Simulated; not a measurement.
# Which axis? Three views of CaC₂

CaC₂ (space group I4/mmm, No. 139); a = 3.820 Å and c = 6.338 Å. Cell and atoms were relaxed with PBEsol.

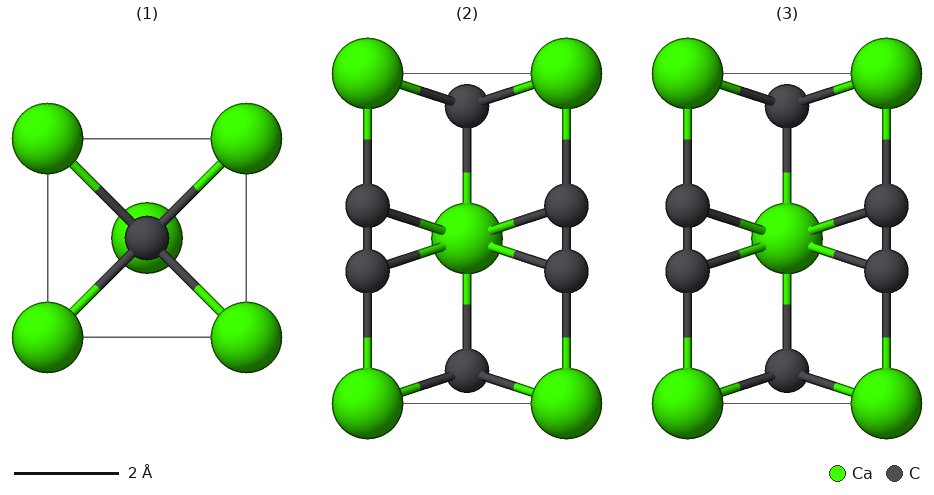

**Which panel looks down c?** Panel (1). Down c the outline of a tetragonal cell is a square, 3.82 Å on a side. The other two show rectangles of 3.82 by 6.34 Å.

Atoms that lie behind one another merge in such a view: the 19 balls drawn show at 11 places down a, 11 places down b and 5 places down c.

Whether CaC₂ takes this structure at room conditions isn't tested here.

Measured cost: 4.5 s on 4 threads of Arm Neoverse V1, shared host (cell relaxation, PBEsol, CaC2, 3 atoms, k-mesh 10×10×10, cutoff 420 eV).
